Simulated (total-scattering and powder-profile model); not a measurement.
# How small crystallites broaden the lines of MgH₂SeO₅

MgH₂SeO₅ in the monoclinic space group C2/c, a = 7.039 Å, b = 8.241 Å, c = 7.783 Å and β = 116.2° (computed by DFT). The lines were simulated for Mo Kα₁ and Kα₂ radiation with everything equal but the crystallites: large ones, ones of 100 nm and 8 nm, and ones with a microstrain of 0.4 %. The left panel shows the shape that the simulation gives one line, without its neighbours; the right one shows the widths of all lines. All widths are those of the Kα₁ line alone; the Kα₂ line beside it widens the peak that is measured.

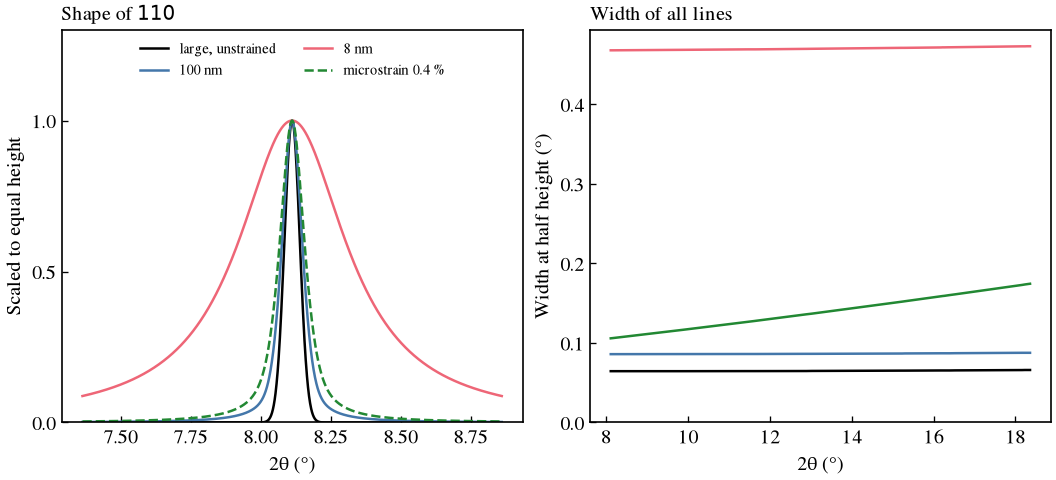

(110) at 8.1° is 0.065° wide for large, unstrained crystallites, which is the instrument's share, and 0.468° for crystallites of 8 nm. Scherrer's formula D = 0.9λ/(β cos θ), with the difference of 0.403° as β, gives 9.1 nm against the 8 nm put in; the two widths don't simply add, since the instrument's part is Gaussian and that of the size Lorentzian. Microstrain, a spread of the lattice constants, broadens lines by 4ε tan θ and so acts most at high angles (0.106° to 0.174° wide over this range at 0.4 %), while the size broadens them by 1/cos θ, nearly evenly at low angles. That difference tells the two apart. Whether MgH₂SeO₅ takes this structure at room conditions isn't tested here.
